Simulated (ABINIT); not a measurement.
# RbH (Fm-3m): G0W0 in ABINIT against the screening cutoff in the self-energy, part 2 of 2

How does the gap of RbH (Fm-3m) converge in the screening cutoff in the self-energy?

ABINIT 10.8.3; LDA and many-body steps on it, plane waves. Known limits of the many-body steps: not at the basis limit; no spin-orbit coupling.

So far. Step 5 (2.3 Ha): The gap on the mesh goes from 2.54 eV to 4.94 eV, a correction of +2.41 eV. Step 6 (3.2 Ha): Against the run before, the gap moves by +0.091 eV.

The database entry behind the starting cell differs from later determinations by our own check (0.1 to 0.3 % short, probably kX units), so it need not match the best structure at ambient conditions.

### 7. 4.9 Ha

Level of this step: G0W0 on LDA, plane waves, norm-conserving pseudopotentials (ABINIT).

run.abi reads:

```
acell 3*1.0 Angstrom
rprim 
  0.000000000000 3.018500000000 3.018500000000
  3.018500000000 0.000000000000 3.018500000000
  3.018500000000 3.018500000000 0.000000000000
ntypat 2
znucl 37 1
natom 2
typat 1 2
xred 
  0.000000000000 0.000000000000 0.000000000000
  0.500000000000 0.500000000000 0.500000000000
pp_dirpath "pseudos"
pseudos "Rb.upf, H.upf"
ecut 31
ngkpt 4 4 4
nshiftk 1
shiftk 0 0 0
kptopt 1
chksymbreak 0
istwfk *1
occopt 1
irdwfk 1
optdriver 4
nband 129
gwcalctyp 0
ecutsigx 31
symsigma 1
nkptgw 2
kptgw 
  0.5000000000 0.0000000000 0.0000000000
  0.0000000000 0.0000000000 0.0000000000
bdgw 
  3 8
  2 9
ecuteps 4.9
irdscr 1
ppmodel 1
indata_prefix "in"
outdata_prefix "out"
tmpdata_prefix "tmp"
```

Started as:

```
> OMP_NUM_THREADS=1 mpirun -n 4 abinit run.abi > log
```

Output:

```text
.Version 10.8.3 of ABINIT. v10.8.2 released Aug 2026.

 Symmetries : space group Fm -3 m (#225); Bravais cF (face-center cubic)
[... echo of the input left out ...]
== DATASET  1 ==================================================================
-   mpi_nproc: 4, omp_nthreads: 1 (-1 if OMP is not activated)

--- !DatasetInfo
iteration_state: {dtset: 1, }
dimensions: {natom: 2, nkpt: 8, mband: 129, nsppol: 1, nspinor: 1, nspden: 1, mpw: 3119, }
cutoff_energies: {ecut:  31.0, pawecutdg:  -1.0, }
[...]
Band     E0 <VxcDFT>   SigX SigC(E0)      Z dSigC/dE  Sig(E)    E-E0       E
[...]
8   6.044  -8.470  -3.307  -3.433   0.820  -0.219  -7.051   1.420   7.463
        9   6.044  -8.470  -3.307  -3.433   0.820  -0.219  -7.051   1.420   7.463

== END DATASET(S) ==============================================================
================================================================================

 -outvars: echo values of variables after computation  --------
           etotal      0.0000000000E+00
            nband         129
             nkpt           8
          spgroup         225
 [... the other variables as echoed above ...]

 Calculation completed.
```

Run time: 9.1 s. Hardware: 4 MPI ranks of Arm Neoverse V2, shared host; peak memory 0.92 GiB; 36 s of CPU time.

This step gave:

| Item | Value |
| --- | --- |
| G0W0 gap on the points computed | 5.085 eV |
| starting gap on the mesh | 2.536 eV |
| k of the valence top | 0.5, 0, 0 |
| k of the conduction bottom | 0.5, 0, 0 |
| least direct G0W0 gap on the computed points | 5.085 eV |

Against the run before, the gap moves by +0.050 eV.

### 8. 6.5 Ha

run.abi: that of step 7 with these lines changed.

```diff
@@ -35,3 +35,3 @@
   2 9
-ecuteps 4.9
+ecuteps 6.5
 irdscr 1
```

Output:

```text
.Version 10.8.3 of ABINIT. v10.8.2 released Aug 2026.

 Symmetries : space group Fm -3 m (#225); Bravais cF (face-center cubic)
[... echo of the input left out ...]
== DATASET  1 ==================================================================
-   mpi_nproc: 4, omp_nthreads: 1 (-1 if OMP is not activated)

--- !DatasetInfo
iteration_state: {dtset: 1, }
dimensions: {natom: 2, nkpt: 8, mband: 129, nsppol: 1, nspinor: 1, nspden: 1, mpw: 3119, }
cutoff_energies: {ecut:  31.0, pawecutdg:  -1.0, }
[...]
Band     E0 <VxcDFT>   SigX SigC(E0)      Z dSigC/dE  Sig(E)    E-E0       E
[...]
8   6.044  -8.470  -3.307  -3.435   0.820  -0.219  -7.052   1.418   7.462
        9   6.044  -8.470  -3.307  -3.435   0.820  -0.219  -7.052   1.418   7.462

== END DATASET(S) ==============================================================
================================================================================

 -outvars: echo values of variables after computation  --------
           etotal      0.0000000000E+00
            nband         129
             nkpt           8
          spgroup         225
 [... the other variables as echoed above ...]

 Calculation completed.
```

It took 17 s on 4 MPI ranks; peak memory 1 GiB; 69 s of CPU time.

This step gave:

| Item | Value |
| --- | --- |
| G0W0 gap on the points computed | 5.103 eV |
| starting gap on the mesh | 2.536 eV |
| k of the valence top | 0.5, 0, 0 |
| k of the conduction bottom | 0.5, 0, 0 |
| least direct G0W0 gap on the computed points | 5.103 eV |

Against the run before, the gap moves by +0.018 eV.

### 9. Side by side

Times are wall times on 4 MPI ranks of Arm Neoverse V2, shared host, good to a factor of about two. A run's time includes the screening step that it read.

| run | mesh | bands | screening cutoff (eV) | DFT gap (eV) | gap on the mesh (eV) | direct (eV) | ε∞ used | time |
| --- | --- | --- | --- | --- | --- | --- | --- | --- |
| 0.7 Ha | 4×4×4 | 129 | 19 | 2.536 | 4.824 | 4.824 | 2.90 | 19 s |
| 1.3 Ha | 4×4×4 | 129 | 35.4 | 2.536 | 4.852 | 4.852 | 2.90 | 19 s |
| 2.3 Ha | 4×4×4 | 129 | 62.6 | 2.536 | 4.944 | 4.944 | 2.90 | 19 s |
| 3.2 Ha | 4×4×4 | 129 | 87.1 | 2.536 | 5.035 | 5.035 | 2.90 | 21 s |
| 4.9 Ha | 4×4×4 | 129 | 133.3 | 2.536 | 5.085 | 5.085 | 2.90 | 25 s |
| 6.5 Ha | 4×4×4 | 129 | 176.9 | 2.536 | 5.103 | 5.103 | 2.90 | 33 s |

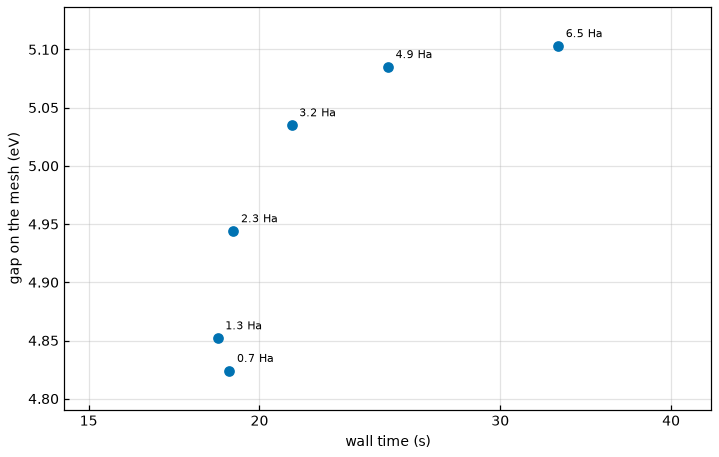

Result against wall time.

### 10. What came out

| Quantity | Value |
| --- | --- |
| 0.7 Ha | 4.824 eV |
| 1.3 Ha | 4.852 eV |
| 2.3 Ha | 4.944 eV |
| 3.2 Ha | 5.035 eV |
| 4.9 Ha | 5.085 eV |
| 6.5 Ha | 5.103 eV |
| known limits | not at the basis limit; no spin-orbit coupling |

**Reading.** The setting moved: screening cutoff in the self-energy. From 0.7 Ha to 6.5 Ha the gap moves by +0.28 eV. The last step still moves it by +0.018 eV. Bands and screening cutoff are coupled, so a series along one setting does not show full convergence. Bands and cutoff are finite, so the gap is not at the basis limit. The miss can reach some tenths of an eV and take either sign; the mesh is an error of its own. In the G0W0 runs levels were corrected at 2 k points alone, so a gap called «on the mesh» is the least over those, and an edge elsewhere would be missed. The many-body steps are scalar-relativistic: spin-orbit coupling is not in them.

[Paths, hosts, dates, memory and timing lines, banners, echoed tables and standing remarks are left out of the program output.]

[Logs are printed without paths, hosts, clocks, repeated set-up lines and the standing remarks that a program may print on its own settings, such as how far it seeks lower states.]

[Runs of the session that timed out or met a known fault of the program may be left out.]

[Hosts, paths, dates, database ids (printed as entryN), source tags and the programs' standing remarks are cut or masked in the printed files.]

[G0W0 gaps are taken among the corrected bands and points alone; a level outside them can change the order at an edge.]

[Where the unnamed code stands beside ABINIT at settings called matched, ABINIT's density can come from a denser mesh and the files from another edition; pairs whose starting gaps differed by over 0.03 eV were left out, so agreement reads better than it is.]
